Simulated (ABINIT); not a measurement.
# BP (P6_3mc): G0W0 in ABINIT against the wavefunction cutoff in GW, part 2 of 2

Aim: move the wavefunction cutoff in GW of a G0W0 run on BP (P6_3mc) over a wide range.

ABINIT 10.8.3; LDA and many-body steps on it, plane waves. Known limits of the many-body steps: not at the basis limit; coarse k mesh.

So far. Step 2 (Screening, 3×3×2 mesh, 34 bands, screening to 106.1 eV): Local fields lower ε∞ by 10 %. On a Γ-centred mesh this coarse the value itself is usually too large, while a short band sum pulls it down. Step 5 (17 Ha): The gap on the mesh goes from 0.92 eV to 1.60 eV, a correction of +0.68 eV.

## (6) Screening, 3×3×2 mesh, 34 bands, screening to 106.1 eV

This step: RPA screening on LDA, plane waves, norm-conserving pseudopotentials.

File run.abi:

```
acell 3*1.0 Angstrom
rprim 
  3.188315636131 0.000000000018 0.000000000000
  -1.594157818081 2.761162336164 0.000000000000
  0.000000000000 0.000000000000 5.290073530000
ntypat 2
znucl 5 15
natom 4
typat 1 1 2 2
xred 
  0.666666666667 0.333333333333 0.500407340000
  0.333333333333 0.666666666667 0.000407340000
  0.666666666667 0.333333333333 0.874592660000
  0.333333333333 0.666666666667 0.374592660000
pp_dirpath "pseudos"
pseudos "B.upf, P.upf"
ecut 34
ngkpt 3 3 2
nshiftk 1
shiftk 0 0 0
kptopt 1
chksymbreak 0
istwfk *1
occopt 1
irdwfk 1
optdriver 3
nband 34
ecuteps 3.9
inclvkb 2
awtr 1
symchi 1
ecutwfn 25.5
indata_prefix "in"
outdata_prefix "out"
tmpdata_prefix "tmp"
```

Run with:

```console
> OMP_NUM_THREADS=1 mpirun -n 4 abinit run.abi > log
```

What it wrote:

```text
.Version 10.8.3 of ABINIT. v10.8.2 released Aug 2026.

 Symmetries : space group P6_3 m c (#186); Bravais hP (primitive hexag.)
[... echo of the input left out ...]
== DATASET  1 ==================================================================
-   mpi_nproc: 4, omp_nthreads: 1 (-1 if OMP is not activated)

--- !DatasetInfo
iteration_state: {dtset: 1, }
dimensions: {natom: 4, nkpt: 6, mband: 34, nsppol: 1, nspinor: 1, nspden: 1, mpw: 1953, }
cutoff_energies: {ecut:  25.5, pawecutdg:  -1.0, }
[...]
--------------------------------------------------------------------------------
[... chi0 elements left out ...]
 For q-point:  0.000010 0.000020 0.000030
  dielectric constant =  12.8907
  dielectric constant without local fields =  14.2756

  Average fulfillment of the sum rule on Im[epsilon] for q-point    1 :     52.56  [%]
[... wings left out ...]
  q-point number  2        q = ( 0.333333, 0.000000, 0.000000) [r.l.u.]
--------------------------------------------------------------------------------
[... chi0 elements left out ...]
  Average fulfillment of the sum rule on Im[epsilon] for q-point    2 :     64.01  [%]

 [... 4 further q-points ...]
```

Wall time 2.6 s (4 MPI ranks of Arm Neoverse V2, shared host); peak memory 0.08 GiB.

This step gave:

- ε∞ with local fields, on this mesh, along the program's q direction: 12.89
- the same without local fields: 14.28
- plasma frequency: 21.77 eV
- plane waves in the screening matrix: 123

## (7) 25.5 Ha

This step: G0W0 on LDA, plane waves, norm-conserving pseudopotentials.

Changes to run.abi since step 6:

```diff
@@ -25,8 +25,17 @@
 irdwfk 1
-optdriver 3
+optdriver 4
 nband 34
+gwcalctyp 0
+ecutsigx 25.5
+symsigma 1
+nkptgw 2
+kptgw 
+  0.0000000000 0.0000000000 0.0000000000
+  0.3333333333 0.3333333333 0.0000000000
+bdgw 
+  7 10
+  6 11
 ecuteps 3.9
-inclvkb 2
-awtr 1
-symchi 1
+irdscr 1
+ppmodel 1
 ecutwfn 25.5
```

What it wrote:

```text
.Version 10.8.3 of ABINIT. v10.8.2 released Aug 2026.

 Symmetries : space group P6_3 m c (#186); Bravais hP (primitive hexag.)
[... echo of the input left out ...]
== DATASET  1 ==================================================================
-   mpi_nproc: 4, omp_nthreads: 1 (-1 if OMP is not activated)

--- !DatasetInfo
iteration_state: {dtset: 1, }
dimensions: {natom: 4, nkpt: 6, mband: 34, nsppol: 1, nspinor: 1, nspden: 1, mpw: 1953, }
cutoff_energies: {ecut:  25.5, pawecutdg:  -1.0, }
[...]
Band     E0 <VxcDFT>   SigX SigC(E0)      Z dSigC/dE  Sig(E)    E-E0       E
[...]
10  14.875 -12.472  -5.829  -4.802   0.784  -0.276 -11.029   1.443  16.318
       11  14.875 -12.472  -5.829  -4.802   0.784  -0.276 -11.029   1.443  16.318

== END DATASET(S) ==============================================================
================================================================================

 -outvars: echo values of variables after computation  --------
           etotal      0.0000000000E+00
            nband          34
             nkpt           6
          spgroup         186
 [... the other variables as echoed above ...]

 Calculation completed.
```

Elapsed: 2.4 s, on 4 MPI ranks; peak memory 0.08 GiB; 8.9 s of CPU time.

This step gave:

```
G0W0 gap on the points computed              : 1.604 eV
starting gap on the mesh                     : 0.9250 eV
k of the valence top                         : 0, 0, 0
k of the conduction bottom                   : 0.3333, 0.3333, 0
least direct G0W0 gap on the computed points : 3.567 eV
```

Against the run before, the gap moves by +0.002 eV.

## (8) Screening, 3×3×2 mesh, 34 bands, screening to 106.1 eV

This step: RPA screening on LDA, plane waves, norm-conserving pseudopotentials.

Changes to run.abi since step 7:

```diff
@@ -25,18 +25,8 @@
 irdwfk 1
-optdriver 4
+optdriver 3
 nband 34
-gwcalctyp 0
-ecutsigx 25.5
-symsigma 1
-nkptgw 2
-kptgw 
-  0.0000000000 0.0000000000 0.0000000000
-  0.3333333333 0.3333333333 0.0000000000
-bdgw 
-  7 10
-  6 11
 ecuteps 3.9
-irdscr 1
-ppmodel 1
-ecutwfn 25.5
+inclvkb 2
+awtr 1
+symchi 1
 indata_prefix "in"
```

What it wrote:

```text
.Version 10.8.3 of ABINIT. v10.8.2 released Aug 2026.

 Symmetries : space group P6_3 m c (#186); Bravais hP (primitive hexag.)
[... echo of the input left out ...]
== DATASET  1 ==================================================================
-   mpi_nproc: 4, omp_nthreads: 1 (-1 if OMP is not activated)

--- !DatasetInfo
iteration_state: {dtset: 1, }
dimensions: {natom: 4, nkpt: 6, mband: 34, nsppol: 1, nspinor: 1, nspden: 1, mpw: 2994, }
cutoff_energies: {ecut:  34.0, pawecutdg:  -1.0, }
[...]
--------------------------------------------------------------------------------
[... chi0 elements left out ...]
 For q-point:  0.000010 0.000020 0.000030
  dielectric constant =  12.8906
  dielectric constant without local fields =  14.2754

  Average fulfillment of the sum rule on Im[epsilon] for q-point    1 :     52.56  [%]
[... wings left out ...]
  q-point number  2        q = ( 0.333333, 0.000000, 0.000000) [r.l.u.]
--------------------------------------------------------------------------------
[... chi0 elements left out ...]
  Average fulfillment of the sum rule on Im[epsilon] for q-point    2 :     64.01  [%]

 [... 4 further q-points ...]
```

Wall time 3.2 s (4 MPI ranks); peak memory 0.36 GiB.

Numbers from this step:

| Property | Result |
| --- | --- |
| ε∞ with local fields, on this mesh, along the program's q direction | 12.89 |
| the same without local fields | 14.28 |
| plasma frequency | 21.77 eV |
| plane waves in the screening matrix | 123 |

## (9) 34 Ha

This step: G0W0 on LDA, plane waves, norm-conserving pseudopotentials.

Changes to run.abi since step 8:

```diff
@@ -25,8 +25,17 @@
 irdwfk 1
-optdriver 3
+optdriver 4
 nband 34
+gwcalctyp 0
+ecutsigx 34
+symsigma 1
+nkptgw 2
+kptgw 
+  0.0000000000 0.0000000000 0.0000000000
+  0.3333333333 0.3333333333 0.0000000000
+bdgw 
+  7 10
+  6 11
 ecuteps 3.9
-inclvkb 2
-awtr 1
-symchi 1
+irdscr 1
+ppmodel 1
 indata_prefix "in"
```

What it wrote:

```text
.Version 10.8.3 of ABINIT. v10.8.2 released Aug 2026.

 Symmetries : space group P6_3 m c (#186); Bravais hP (primitive hexag.)
[... echo of the input left out ...]
== DATASET  1 ==================================================================
-   mpi_nproc: 4, omp_nthreads: 1 (-1 if OMP is not activated)

--- !DatasetInfo
iteration_state: {dtset: 1, }
dimensions: {natom: 4, nkpt: 6, mband: 34, nsppol: 1, nspinor: 1, nspden: 1, mpw: 2994, }
cutoff_energies: {ecut:  34.0, pawecutdg:  -1.0, }
[...]
Band     E0 <VxcDFT>   SigX SigC(E0)      Z dSigC/dE  Sig(E)    E-E0       E
[...]
10  14.875 -12.471  -5.829  -4.802   0.784  -0.276 -11.029   1.442  16.317
       11  14.875 -12.471  -5.829  -4.802   0.784  -0.276 -11.029   1.442  16.317

== END DATASET(S) ==============================================================
================================================================================

 -outvars: echo values of variables after computation  --------
           etotal      0.0000000000E+00
            nband          34
             nkpt           6
          spgroup         186
 [... the other variables as echoed above ...]

 Calculation completed.
```

It took 2.6 s on 4 MPI ranks; peak memory 0.09 GiB; 9.7 s of CPU time.

This step gave:

```
G0W0 gap on the points computed              : 1.604 eV
starting gap on the mesh                     : 0.9250 eV
k of the valence top                         : 0, 0, 0
k of the conduction bottom                   : 0.3333, 0.3333, 0
least direct G0W0 gap on the computed points : 3.567 eV
```

Against the run before, the gap moves by +0.000 eV.

## (10) The runs together

Times are wall times on 4 MPI ranks of Arm Neoverse V2, shared host. The host was busy with other work, so they are no guide to cost. A run's time includes the screening step that it read.

```tsv
run	mesh	bands	screening cutoff (eV)	DFT gap (eV)	gap on the mesh (eV)	direct (eV)	ε∞ used	time
10.2 Ha	3×3×2	34	106.1	0.925	1.594	3.558	13.01	4.5 s
17 Ha	3×3×2	34	106.1	0.925	1.602	3.565	12.90	4.9 s
25.5 Ha	3×3×2	34	106.1	0.925	1.604	3.567	12.89	5 s
34 Ha	3×3×2	34	106.1	0.925	1.604	3.567	12.89	5.8 s
```

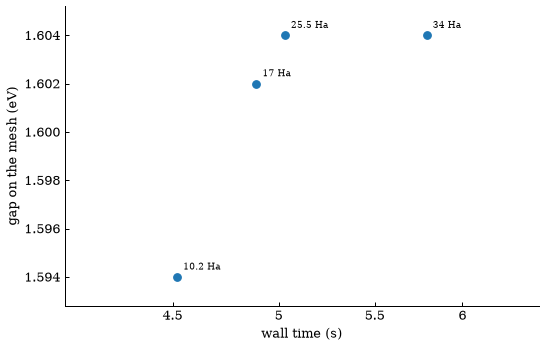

Result against wall time.

## (11) What came out

| Quantity | Value |
| --- | --- |
| 10.2 Ha | 1.594 eV |
| 17 Ha | 1.602 eV |
| 25.5 Ha | 1.604 eV |
| 34 Ha | 1.604 eV |
| known limits | not at the basis limit; coarse k mesh |

In words: The setting moved: wavefunction cutoff in GW. From 10.2 Ha to 34 Ha the gap moves by +0.01 eV. It holds to 0.03 eV from 10.2 Ha on. Bands and screening cutoff are coupled, so a series along one setting does not show full convergence. The exchange cutoff follows the wavefunction cutoff here. Bands and cutoff are finite, so the gap is not at the basis limit. The miss can reach some tenths of an eV and take either sign; the mesh is an error of its own. In the G0W0 runs levels were corrected at 2 k points alone, so a gap called «on the mesh» is the least over those, and an edge elsewhere would be missed. The 3×3×2 mesh is coarse for this cell, which bears on the long-range parts of exchange and screening.

[Paths, hosts, dates, memory and timing lines, banners, echoed tables and standing remarks are left out of the program output.]

[Logs are printed without paths, hosts, clocks, repeated set-up lines and the standing remarks that a program may print on its own settings, such as how far it seeks lower states.]

[Runs of the session that timed out or met a known fault of the program may be left out.]

[Hosts, paths, dates, database ids (printed as entryN), source tags and the programs' standing remarks are cut or masked in the printed files.]

[G0W0 gaps are taken among the corrected bands and points alone; a level outside them can change the order at an edge.]

[Where the unnamed code stands beside ABINIT at settings called matched, ABINIT's density can come from a denser mesh and the files from another edition; pairs whose starting gaps differed by over 0.03 eV were left out, so agreement reads better than it is.]
